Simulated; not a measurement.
**V_Th in ThCl4 (I4_1/amd), charge −2**

Wanted: the geometry of V_Th at charge −2 in ThCl4 (I4_1/amd), and the states that it brings. We take a cell of 80 host atoms with 1 Th taken out.

Calculated with an electronic-structure code; plane-wave PAW DFT, PBEsol; relaxation and single points of a defect supercell at fixed charge in a uniform background.

## 1. Starting point

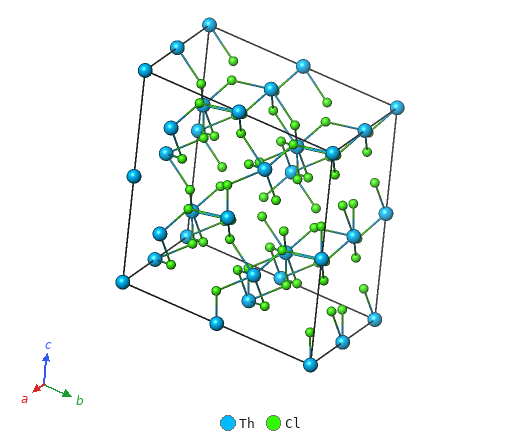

Start, viewed from a free direction; thorium blue, chlorine green. Bonds to atoms that aren't drawn are left out. Some periodic images of atoms are drawn too.

The cell holds 79 atoms: 15 Th and 64 Cl. Its edges and angles: a = 14.105 Å, b = 14.105 Å, c = 14.105 Å, α = 106.4°, β = 106.4°, γ = 115.8°. It derives from ThCl4 (space group I4_1/amd). Nearest the centre at fractional (0.500, 0.500, 0.500): Cl74 at 2.71 Å, Cl9 at 2.71 Å, Cl48 at 2.71 Å, Cl53 at 2.71 Å, Cl10 at 2.89 Å, Cl75 at 2.89 Å, Cl14 at 2.89 Å, Cl67 at 2.89 Å. The cell carries charge −2.

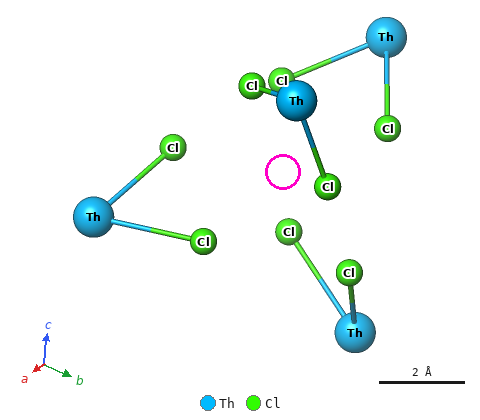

The atoms within 5 Å of the centre. A ring marks the centre wherever it is empty.

Structure file:

```xyz
79
Lattice="-8.4479 8.4479 7.4973 8.4479 -8.4479 7.4973 8.4479 8.4479 -7.4973" Properties=species:S:1:pos:R:3 pbc="T T T"
Th    0.0000    4.2239    1.8743
Th    0.0000    0.0000    0.0000
Cl    4.2239   -1.5671    3.2005
Cl    1.5671    0.0000    5.0748
Cl    2.6568    0.0000    0.5482
Cl    0.0000    1.5671    2.4225
Cl    4.2239    2.6568   -1.3261
Cl    5.7911    0.0000    0.5482
Cl    4.2239    1.5671    3.2005
Cl    2.6568    4.2239    1.3261
Th    4.2239    8.4479   -1.8743
Th    4.2239    4.2239   -3.7487
Cl    8.4479    2.6568   -0.5482
Cl    5.7911    4.2239    1.3261
Cl    6.8807    4.2239   -3.2005
Cl    4.2239    5.7911   -1.3261
Cl    8.4479    6.8807   -5.0748
Cl   10.0150    4.2239   -3.2005
Cl    8.4479    5.7911   -0.5482
Cl    6.8807    8.4479   -2.4225
Th    4.2239    0.0000    5.6230
Th    4.2239   -4.2239    3.7487
Cl    8.4479   -5.7911    6.9491
Cl    5.7911   -4.2239    8.8235
Cl    6.8807   -4.2239    4.2969
Cl    4.2239   -2.6568    6.1712
Cl    8.4479   -1.5671    2.4225
Cl   10.0150   -4.2239    4.2969
Cl    8.4479   -2.6568    6.9491
Cl    6.8807    0.0000    5.0748
Th    8.4479    4.2239    1.8743
Th    8.4479    0.0000    0.0000
Cl   12.6718   -1.5671    3.2005
Cl   10.0150    0.0000    5.0748
Cl   11.1046    0.0000    0.5482
Cl    8.4479    1.5671    2.4225
Cl   12.6718    2.6568   -1.3261
Cl   14.2389    0.0000    0.5482
Cl   12.6718    1.5671    3.2005
Cl   11.1046    4.2239    1.3261
Th   -4.2239    8.4479    5.6230
Th   -4.2239    4.2239    3.7487
Cl    0.0000    2.6568    6.9491
Cl   -2.6568    4.2239    8.8235
Cl   -1.5671    4.2239    4.2969
Cl   -4.2239    5.7911    6.1712
Cl    0.0000    6.8807    2.4225
Cl    1.5671    4.2239    4.2969
Cl    0.0000    5.7911    6.9491
Cl   -1.5671    8.4479    5.0748
Th    0.0000   12.6718    1.8743
Th    0.0000    8.4479    0.0000
Cl    4.2239    6.8807    3.2005
Cl    1.5671    8.4479    5.0748
Cl    2.6568    8.4479    0.5482
Cl    0.0000   10.0150    2.4225
Cl    4.2239   11.1046   -1.3261
Cl    5.7911    8.4479    0.5482
Cl    4.2239   10.0150    3.2005
Cl    2.6568   12.6718    1.3261
Th    0.0000    4.2239    9.3717
Th    0.0000    0.0000    7.4973
Cl    4.2239   -1.5671   10.6978
Cl    1.5671    0.0000   12.5721
Cl    2.6568    0.0000    8.0455
Cl    0.0000    1.5671    9.9199
Cl    4.2239    2.6568    6.1712
Cl    5.7911    0.0000    8.0455
Cl    4.2239    1.5671   10.6978
Cl    2.6568    4.2239    8.8235
Th    4.2239    8.4479    5.6230
Cl    8.4479    2.6568    6.9491
Cl    5.7911    4.2239    8.8235
Cl    6.8807    4.2239    4.2969
Cl    4.2239    5.7911    6.1712
Cl    8.4479    6.8807    2.4225
Cl   10.0150    4.2239    4.2969
Cl    8.4479    5.7911    6.9491
Cl    6.8807    8.4479    5.0748
```

Screening for the image-charge correction: ε∞ = (4.05, 4.05, 3.65), ε0 = (11.69, 11.69, 6.61), computed on the host (DFPT, PBEsol).

The cell's shortest repeat is 14.1 Å.

## 2. Geometry, PBEsol

Each atom starts 0.05 Å or so off its site in a random direction: a symmetric start keeps its symmetry, and would miss off-centre moves and Jahn–Teller distortions. Forces are taken at the zone centre alone. The cell holds 2 electrons more than the neutral one, with a uniform background that keeps it neutral on the whole.

qm2.relax/input.yaml reads:

```yaml
crystal:
  lattice:
    - [-4.22392626, 4.22392626, 3.74866518]
    - [4.22392626, -4.22392626, 3.74866518]
    - [4.22392626, 4.22392626, -3.74866518]
  atoms:
    - { symbol: Th, position: [0.75, 0.25, 0.5] }
    - { symbol: Th, position: [0.0, 0.0, 0.0] }
    - { symbol: Cl, position: [0.241373, 0.92688, 0.314493] }
    - { symbol: Cl, position: [0.67688, 0.862387, 0.185507] }
    - { symbol: Cl, position: [0.07312, 0.387613, 0.314493] }
    - { symbol: Cl, position: [0.508627, 0.32312, 0.185507] }
    - { symbol: Cl, position: [0.137613, 0.32312, 0.814493] }
    - { symbol: Cl, position: [0.07312, 0.758627, 0.685507] }
    - { symbol: Cl, position: [0.612387, 0.92688, 0.685507] }
    - { symbol: Cl, position: [0.67688, 0.491373, 0.814493] }
  supercell: [2, 2, 2]
  defects: [{ vacancy: 71 }]
total_charge: -2
basis:
  ecutwfc: 420
  xc_grid: 2
hamiltonian:
  xc: pbesol
  pseudopotentials: { kind: paw, paw: { folder: soft_1 }, xc_functional: pbe }
kpoints:
  mp_grid: { grid: [1, 1, 1] }
scf:
  occupations: { method: fixed }
  max_iter: 100
output:
  forces: true
  charged_corrections:
    epsilon: [4.05, 4.05, 3.65]
    static_epsilon: [11.69, 11.69, 6.61]
    defect_position: [0.5, 0.5, 0.5]
relax:
  f_tol: 0.02
  max_steps: 60
  random_displacement: { amplitude: 0.05, seed: 8686 }
checkpoint:
  write: "../qm2.relax.run"
  compress: false
  write_wavefunctions: true
  write_every: 100000
```

Launch:

```
> dft run input.yaml --threads 8 --pin off --max-ram 17899MiB --backend cpu --events-out ev --progress --plain --runs-dir out
```

Numbers of over 12 decimals in the logs are rounded to 6 here.

Log:

```text
[... repeated set-up lines and file paths are left out, and long positions are rounded to six places ...]
Engine: dft, aarch64-unknown-linux-gnu
Pseudopotentials: kind: paw
Pseudopotential: Th, paw, valence charge 12, recommended cutoff 420 eV (normal), soft_1/Th.paw
Pseudopotential: Cl, paw, valence charge 7, recommended cutoff 420 eV (normal), soft_1/Cl.paw
Functional definition: PBEsol
  exchange = pbesol_x
  correlation = pbesol_c
Crystal: 79 atoms, lattice volume = 2140.224 Å³
Basis set: ecut = 420 eV, 41909 PW (Γ), exchange–correlation on 192×192×192 points (8 copies of the dense FFT grid, shifted against one another)
Bands: 394, of which v1, the nominal top of the filled ones, is band 315 counted from 1 (314 counted from 0)
Symmetry: 1 space group operations
k-points: 1
Non-local potential: Th, projectors of the file, l = 0: 3, l = 1: 2, l = 2: 2, l = 3: 3
Non-local potential: Cl, projectors of the file, l = 0: 2, l = 1: 2, l = 2: 1
PAW form: soft (Blöchl's): semilocal exchange-correlation on the pseudo side does not see the compensation charge
PAW frozen core: Th, regenerated for the run's functional, and the local potential with it (the file was generated under x = pbe(κ = 0.804, μ = 0.219515), c = pbe(β = 0.066725))
PAW frozen core: Cl, regenerated for the run's functional, and the local potential with it (the file was generated under x = pbe(κ = 0.804, μ = 0.219515), c = pbe(β = 0.066725))
PAW one-centre angular grid: Th, 590 points (default); XC on 64 Gauss nodes
PAW one-centre angular grid: Cl, 110 points (default); XC on 64 Gauss nodes
Initial density: superposition of atomic densities (chi_scale 0.1, normalization cell, long waves kept (reshape's long-wave potential 0.44 eV rms))
Initial wavefunctions: pseudopotential atomic-orbital guess
Functional: x = pbesol(κ = 0.804, μ = 0.123457), c = pbesol(β = 0.046)
SCF iter   1: F=—  HF=-264034.381228 eV  |F-HF|=—  |Δ(HF+E_count)|=         —  Δρ=1.35e-1  dr2=1.58e3  ethr=3.10e-3  ⟨swp⟩=4.0  Hψ=1300  notcnv=0  defer=47
preconditioner: auto → Resta (q_TF=auto, 2.225 Å⁻¹)  ε∞=10.6  [insulator: Δε(μ)=0.001 eV  Ē_g=5.853 eV  n_scr=364 (ndim 8)  ℏωp=18.1 eV  f_vac=0.015  ε∞_Penn≈10.6]
SCF iter   2: F=—  HF=-264017.654624 eV  |F-HF|=—  |Δ(HF+E_count)|=    1.67e1  Δρ=5.96e-2  dr2=1.70e2  ethr=3.10e-3  ⟨swp⟩=8.0  Hψ=1684  notcnv=0  defer=78
SCF iter   3: F=—  HF=-263985.032853 eV  |F-HF|=—  |Δ(HF+E_count)|=    3.26e1  Δρ=3.63e-2  dr2=7.37e1  ethr=3.10e-3  ⟨swp⟩=5.0  Hψ=746  notcnv=0  defer=76
SCF iter   4: F=—  HF=-263967.677416 eV  |F-HF|=—  |Δ(HF+E_count)|=    1.74e1  Δρ=1.59e-2  dr2=1.12e1  ethr=3.10e-3  ⟨swp⟩=4.0  Hψ=787  notcnv=0  defer=76
SCF iter   5: F=—  HF=-263966.561160 eV  |F-HF|=—  |Δ(HF+E_count)|=    1.12e0  Δρ=1.28e-2  dr2=7.35e0  ethr=1.78e-3  ⟨swp⟩=7.0  Hψ=776  notcnv=0  defer=75
SCF iter   6: F=—  HF=-263965.143469 eV  |F-HF|=—  |Δ(HF+E_count)|=    1.42e0  Δρ=1.08e-2  dr2=7.12e0  ethr=1.17e-3  ⟨swp⟩=3.0  Hψ=628  notcnv=0  defer=76
SCF iter   7: F=—  HF=-263965.881857 eV  |F-HF|=—  |Δ(HF+E_count)|=   7.38e-1  Δρ=1.41e-2  dr2=1.17e1  ethr=1.13e-3  ⟨swp⟩=3.0  Hψ=531  notcnv=0  defer=74
SCF iter   8: F=—  HF=-263966.141373 eV  |F-HF|=—  |Δ(HF+E_count)|=   2.60e-1  Δρ=1.11e-2  dr2=6.28e0  ethr=1.13e-3  ⟨swp⟩=2.0  Hψ=422  notcnv=0  defer=77
SCF iter   9: F=—  HF=-263966.116483 eV  |F-HF|=—  |Δ(HF+E_count)|=   2.49e-2  Δρ=1.41e-2  dr2=1.19e1  ethr=9.96e-4  ⟨swp⟩=3.0  Hψ=339  notcnv=0  defer=76
SCF iter  10: F=—  HF=-263965.274035 eV  |F-HF|=—  |Δ(HF+E_count)|=   8.42e-1  Δρ=8.40e-3  dr2=4.32e0  ethr=9.96e-4  ⟨swp⟩=3.0  Hψ=425  notcnv=0  defer=76
SCF iter  11: F=—  HF=-263965.306511 eV  |F-HF|=—  |Δ(HF+E_count)|=   3.25e-2  Δρ=1.21e-2  dr2=9.38e0  ethr=6.86e-4  ⟨swp⟩=2.0  Hψ=333  notcnv=0  defer=75
SCF iter  12: F=—  HF=-263965.056035 eV  |F-HF|=—  |Δ(HF+E_count)|=   2.50e-1  Δρ=1.03e-2  dr2=6.66e0  ethr=6.86e-4  ⟨swp⟩=2.0  Hψ=425  notcnv=0  defer=77
SCF iter  13: F=—  HF=-263965.116691 eV  |F-HF|=—  |Δ(HF+E_count)|=   6.07e-2  Δρ=8.04e-3  dr2=3.65e0  ethr=6.86e-4  ⟨swp⟩=2.0  Hψ=322  notcnv=0  defer=77
SCF iter  14: F=—  HF=-263965.081564 eV  |F-HF|=—  |Δ(HF+E_count)|=   3.51e-2  Δρ=7.38e-3  dr2=3.19e0  ethr=5.79e-4  ⟨swp⟩=1.0  Hψ=321  notcnv=0  defer=74
SCF iter  15: F=—  HF=-263965.050266 eV  |F-HF|=—  |Δ(HF+E_count)|=   3.13e-2  Δρ=9.16e-3  dr2=5.15e0  ethr=5.07e-4  ⟨swp⟩=1.0  Hψ=321  notcnv=0  defer=74
SCF iter  16: F=—  HF=-263964.962905 eV  |F-HF|=—  |Δ(HF+E_count)|=   8.74e-2  Δρ=9.19e-3  dr2=5.33e0  ethr=5.07e-4  ⟨swp⟩=1.0  Hψ=321  notcnv=0  defer=74
SCF iter  17: F=—  HF=-263965.057497 eV  |F-HF|=—  |Δ(HF+E_count)|=   9.46e-2  Δρ=9.10e-3  dr2=5.02e0  ethr=5.07e-4  ⟨swp⟩=5.0  Hψ=440  notcnv=0  defer=75
SCF iter  18: F=—  HF=-263964.999339 eV  |F-HF|=—  |Δ(HF+E_count)|=   5.82e-2  Δρ=7.36e-3  dr2=3.12e0  ethr=5.07e-4  ⟨swp⟩=1.0  Hψ=420  notcnv=0  defer=73
SCF iter  19: F=—  HF=-263964.937408 eV  |F-HF|=—  |Δ(HF+E_count)|=   6.19e-2  Δρ=6.33e-3  dr2=2.38e0  ethr=4.96e-4  ⟨swp⟩=1.0  Hψ=321  notcnv=0  defer=73
SCF iter  20: F=—  HF=-263964.939705 eV  |F-HF|=—  |Δ(HF+E_count)|=   2.30e-3  Δρ=6.67e-3  dr2=2.54e0  ethr=3.78e-4  ⟨swp⟩=1.0  Hψ=321  notcnv=0  defer=73
SCF iter  21: F=—  HF=-263964.937761 eV  |F-HF|=—  |Δ(HF+E_count)|=   1.94e-3  Δρ=6.33e-3  dr2=2.29e0  ethr=3.78e-4  ⟨swp⟩=1.0  Hψ=321  notcnv=0  defer=73
SCF iter  22: F=—  HF=-263964.935835 eV  |F-HF|=—  |Δ(HF+E_count)|=   1.93e-3  Δρ=6.21e-3  dr2=2.20e0  ethr=3.64e-4  ⟨swp⟩=1.0  Hψ=321  notcnv=0  defer=73
SCF iter  23: F=—  HF=-263964.927668 eV  |F-HF|=—  |Δ(HF+E_count)|=   8.17e-3  Δρ=1.66e-3  dr2=1.54e-1  ethr=3.49e-4  ⟨swp⟩=1.0  Hψ=321  notcnv=0  defer=73
SCF iter  24: F=—  HF=-263964.928478 eV  |F-HF|=—  |Δ(HF+E_count)|=   8.10e-4  Δρ=5.04e-3  dr2=1.45e0  ethr=2.44e-5  ⟨swp⟩=4.0  Hψ=324  notcnv=0  defer=75
SCF iter  25: F=—  HF=-263964.927667 eV  |F-HF|=—  |Δ(HF+E_count)|=   8.11e-4  Δρ=3.30e-3  dr2=6.25e-1  ethr=2.44e-5  ⟨swp⟩=1.0  Hψ=321  notcnv=0  defer=74
SCF iter  26: F=—  HF=-263964.927525 eV  |F-HF|=—  |Δ(HF+E_count)|=   1.42e-4  Δρ=3.33e-3  dr2=6.37e-1  ethr=2.44e-5  ⟨swp⟩=1.0  Hψ=321  notcnv=0  defer=74
SCF iter  27: F=—  HF=-263964.928527 eV  |F-HF|=—  |Δ(HF+E_count)|=   1.00e-3  Δρ=3.93e-3  dr2=8.98e-1  ethr=2.44e-5  ⟨swp⟩=1.0  Hψ=321  notcnv=0  defer=73
SCF iter  28: F=—  HF=-263964.927352 eV  |F-HF|=—  |Δ(HF+E_count)|=   1.18e-3  Δρ=2.93e-3  dr2=4.89e-1  ethr=2.44e-5  ⟨swp⟩=1.0  Hψ=321  notcnv=0  defer=73
SCF iter  29: F=—  HF=-263964.927065 eV  |F-HF|=—  |Δ(HF+E_count)|=   2.87e-4  Δρ=1.75e-3  dr2=1.75e-1  ethr=2.44e-5  ⟨swp⟩=1.0  Hψ=321  notcnv=0  defer=73
[...]
relax step   7: F+E_penalty+E_count = -263966.84147331 eV  Δ(F+E_penalty+E_count) = -3.012e-3 eV  max|allowed force component| = 2.061e-2 eV/Å  Δτ_max = 0.0364 Å  (17 SCF iters, accepted)
relax step   8: F+E_penalty+E_count = -263966.84406458 eV  Δ(F+E_penalty+E_count) = -2.591e-3 eV  max|allowed force component| = 3.956e-2 eV/Å  Δτ_max = 0.0597 Å  (17 SCF iters, accepted)
relax step   9: F+E_penalty+E_count = -263966.84199902 eV  Δ(F+E_penalty+E_count) = +2.066e-3 eV  max|allowed force component| = 9.260e-2 eV/Å  Δτ_max = 0.0261 Å  (14 SCF iters, dr2 threshold 1.42e-6 eV, rejected (line search))
SCF iter   1: F=—  HF=-263966.847209 eV  |F-HF|=—  |Δ(HF+E_count)|=         —  Δρ=4.84e-4  dr2=9.83e-3  ethr=1.14e-5  ⟨swp⟩=7.0  Hψ=1098  notcnv=0  defer=77
SCF iter   2: F=—  HF=-263966.860092 eV  |F-HF|=—  |Δ(HF+E_count)|=   1.29e-2  Δρ=4.48e-3  dr2=1.37e0  ethr=1.56e-6  ⟨swp⟩=3.0  Hψ=721  notcnv=0  defer=77  recentre
SCF iter   3: F=—  HF=-263966.849338 eV  |F-HF|=—  |Δ(HF+E_count)|=   1.08e-2  Δρ=2.49e-3  dr2=4.24e-1  ethr=1.56e-6  ⟨swp⟩=2.0  Hψ=521  notcnv=0  defer=73
SCF iter   4: F=—  HF=-263966.846353 eV  |F-HF|=—  |Δ(HF+E_count)|=   2.99e-3  Δρ=8.26e-4  dr2=4.23e-2  ethr=1.56e-6  ⟨swp⟩=1.0  Hψ=321  notcnv=0  defer=73
SCF iter   5: F=—  HF=-263966.845660 eV  |F-HF|=—  |Δ(HF+E_count)|=   6.93e-4  Δρ=6.17e-4  dr2=2.51e-2  ethr=1.56e-6  ⟨swp⟩=1.0  Hψ=321  notcnv=0  defer=73
SCF iter   6: F=—  HF=-263966.845465 eV  |F-HF|=—  |Δ(HF+E_count)|=   1.95e-4  Δρ=3.84e-4  dr2=9.62e-3  ethr=1.56e-6  ⟨swp⟩=1.0  Hψ=321  notcnv=0  defer=73
SCF iter   7: F=—  HF=-263966.845385 eV  |F-HF|=—  |Δ(HF+E_count)|=   7.94e-5  Δρ=1.54e-4  dr2=1.32e-3  ethr=1.53e-6  ⟨swp⟩=1.0  Hψ=321  notcnv=0  defer=73
SCF iter   8: F=—  HF=-263966.845448 eV  |F-HF|=—  |Δ(HF+E_count)|=   6.26e-5  Δρ=2.68e-4  dr2=4.84e-3  ethr=2.10e-7  ⟨swp⟩=1.0  Hψ=321  notcnv=0  defer=73  recentre
SCF iter   9: F=—  HF=-263966.845401 eV  |F-HF|=—  |Δ(HF+E_count)|=   4.71e-5  Δρ=7.05e-5  dr2=3.14e-4  ethr=2.10e-7  ⟨swp⟩=1.0  Hψ=321  notcnv=0  defer=73
SCF iter  10: F=—  HF=-263966.845371 eV  |F-HF|=—  |Δ(HF+E_count)|=   3.01e-5  Δρ=4.24e-5  dr2=1.17e-4  ethr=4.99e-8  ⟨swp⟩=1.0  Hψ=321  notcnv=0  defer=73
SCF iter  11: F=—  HF=-263966.845409 eV  |F-HF|=—  |Δ(HF+E_count)|=   3.85e-5  Δρ=3.58e-5  dr2=8.07e-5  ethr=1.86e-8  ⟨swp⟩=1.0  Hψ=321  notcnv=0  defer=73
SCF iter  12: F=—  HF=-263966.845161 eV  |F-HF|=—  |Δ(HF+E_count)|=   2.48e-4  Δρ=4.11e-5  dr2=1.08e-4  ethr=1.28e-8  ⟨swp⟩=1.0  Hψ=321  notcnv=0  defer=73
SCF iter  13: F=—  HF=-263966.845160 eV  |F-HF|=—  |Δ(HF+E_count)|=   1.01e-6  Δρ=7.60e-6  dr2=3.44e-6  ethr=1.28e-8  ⟨swp⟩=1.0  Hψ=321  notcnv=0  defer=73
SCF iter  14: F=—  HF=-263966.845160 eV  |F-HF|=—  |Δ(HF+E_count)|=   3.84e-8  Δρ=9.09e-6  dr2=5.55e-6  ethr=5.46e-10  ⟨swp⟩=1.0  Hψ=321  notcnv=0  defer=73
SCF iter  15: F=—  HF=-263966.845160 eV  |F-HF|=—  |Δ(HF+E_count)|=   2.07e-8  Δρ=8.21e-6  dr2=4.50e-6  ethr=5.46e-10  ⟨swp⟩=1.0  Hψ=321  notcnv=0  defer=73
SCF iter  16: F=—  HF=-263966.845160 eV  |F-HF|=—  |Δ(HF+E_count)|=   5.61e-8  Δρ=4.03e-6  dr2=1.04e-6  ethr=5.46e-10  ⟨swp⟩=1.0  Hψ=321  notcnv=0  defer=73
SCF iter  17: F=-263966.845160 eV  HF=-263966.845160 eV  |F-HF|=2.85e-8  |Δ(HF+E_count)|=   9.37e-9  Δρ=8.92e-7  dr2=3.93e-8  ethr=1.59e-11  ⟨swp⟩=3.0  Hψ=1140  notcnv=0
SCF 10 converged in 17 iterations: F = -263966.845160 eV  dr2 = 3.93e-8
relax step  10: F+E_penalty+E_count = -263966.84516027 eV  Δ(F+E_penalty+E_count) = -1.096e-3 eV  max|allowed force component| = 9.368e-3 eV/Å  Δτ_max = 0.0131 Å  (17 SCF iters, accepted)
NSCF: frozen V_eff on 1 k-points
the band table was solved once a step of the walk had ended and its energy, with any forces and stress, was formed, with the checks that follow a solve (1916 applications of the Hamiltonian). They found nothing against the state; [...]
SCF converged after 17 iterations
Free energy (F): -263966.845160 eV
Harris-Foulkes:  -263966.845160 eV  (|F-HF|=2.85e-8)
Internal energy: -263966.845160 eV  (E = F + TS)
E sigma→0 (E₀):  -263966.845160 eV
Fermi energy:    4.133158 eV
--- Per-component energies (eV) ---
  E_band       = -2535.955986
  E_kinetic    = 13126.426362
  E_local      = -25045.130503  (includes V_loc(G=0)·N_el)
  E_nonlocal   = 4294.124311
  E_hartree    = 8073.530927
  E_xc         = -15724.027808
  E_vxc        = -10122.910417  (∫ρ·V_xc dr)
  E_paw        = -216159.812167  (= ΣΔE_a)
  E_vpaw       = -935.535078  (= ΣTr[D̂ρ^β])
  E_aug_tail   = 0.007043  (compensation charges beyond the density's cutoff)
  E_ewald      = -32539.039587
  E_core_change = 7.076262  (= ΣΔE_core)
  E_smearing   = -0.000000  (= −TS)
  E_closure    = -0.000000  (closes the sum)
  E_deformation_potential = -23.760588  (in the stress; not in F)
  Σ components = -263966.845160   (vs F -263966.845160, Δ=0.00e0)
--- Forces (eV/Å), atoms counted from 1 ---
  atom   1  Th     0.00138489    -0.00097087    -0.00216537
  atom   2  Th     0.00430575    -0.00304096     0.00088693
  [... 6 atoms left out ...]
  atom   9  Cl    -0.00239960    -0.00149211    -0.00166495
  atom  10  Cl    -0.00077024    -0.00250589     0.00244672
  [... 3 atoms left out ...]
  atom  14  Cl     0.00239778     0.00234292     0.00054503
  [... 6 atoms left out ...]
  atom  21  Th    -0.00591329     0.00394502     0.00035524
  [... 26 atoms left out ...]
  atom  48  Cl    -0.00087446    -0.00228771     0.00112891
  [... 4 atoms left out ...]
  atom  53  Cl     0.00171340     0.00215408    -0.00174496
  [... 13 atoms left out ...]
  atom  67  Cl    -0.00312140    -0.00239611    -0.00062327
  [... 3 atoms left out ...]
  atom  71  Th     0.00936684    -0.00461885    -0.00052880
  [... 2 atoms left out ...]
  atom  74  Cl     0.00173086     0.00110240     0.00111286
  atom  75  Cl     0.00230098     0.00210691    -0.00096288
  [... 4 atoms left out ...]
  max |Σ_I F_I| component: 1.38e-4 eV/Å
--- Charged-cell corrections in eV (Makov–Payne, q = -2.000 e, ε = [11.690, 11.690, 6.610]) ---
  F (periodic)     = -263966.845160  (uncorrected; the corrections below are reported, never added to it)
  E_corr1          = +0.667653  (monopole, q²α_M/2ε̄L, of the cell on which ε is isotropic)
  F Makov-Payne    = -263966.177507  (F + E_corr1; no measured alignment; for a localised charge, not one spread in a band: unchecked)
  no potential alignment in this run, which stands beside a crystal: run the host's input off dft write-host-input, and read the two finished runs by dft place-levels (neither reads a slab, a wire or a sheet, whose cell leaves a vacuum)
--- Band table (eV) ---
  k-point 0: bands = ["-34.3555", "-34.3174", "-34.3173", "-34.3170", [... 386 left out ...] "8.0900", "8.0999", "8.1117", "8.1949"]
--- Relaxed structure (10 steps of the walk, 8 accepted, 0 SCFs on fresh bases) ---
  F+E_penalty+E_count = -263966.84516027 eV   max|allowed force component| = 9.368e-3 eV/Å
  atoms:
    - { symbol: Th, position: [0.373837, 0.125682, 0.253186] }
    - { symbol: Th, position: [0.001831, -0.001273, 0.000110] }
    [... 6 atoms left out ...]
    - { symbol: Cl, position: [0.324977, 0.493777, 0.352831] }
    - { symbol: Cl, position: [0.315150, 0.226225, 0.389413] }
    [... 3 atoms left out ...]
    - { symbol: Cl, position: [0.337469, 0.425788, 0.610514] }
    [... 6 atoms left out ...]
    - { symbol: Th, position: [0.379990, 0.627855, 0.253152] }
    [... 26 atoms left out ...]
    - { symbol: Cl, position: [0.528545, 0.359344, 0.352800] }
    [... 4 atoms left out ...]
    - { symbol: Cl, position: [0.641242, 0.471961, 0.647252] }
    [... 13 atoms left out ...]
    - { symbol: Cl, position: [0.574701, 0.663743, 0.390230] }
    [... 3 atoms left out ...]
    - { symbol: Th, position: [0.875012, 0.626766, 0.746986] }
    [... 2 atoms left out ...]
    - { symbol: Cl, position: [0.506914, 0.675510, 0.647499] }
    - { symbol: Cl, position: [0.773589, 0.684410, 0.610066] }
    [... 4 atoms left out ...]
```

Wall time 2.2 min (8 threads of Arm Neoverse V2, shared host); peak memory 2.7 GiB; 17 min of CPU time.

(Continued in part 2 of 2.)

[Logs are printed without paths, hosts, clocks, repeated set-up lines and the standing remarks that a program may print on its own settings, such as how far it seeks lower states.]

[Hosts, paths, dates, database ids (printed as entryN), source tags and the programs' standing remarks are cut or masked in the printed files.]

[A defect's name tells the site on which it was built; relaxed atoms can leave that site.]

[For some hosts the program warned that the k-mesh of the response run may be too coarse for force constants and the static dielectric constant; such warnings are not shown here.]
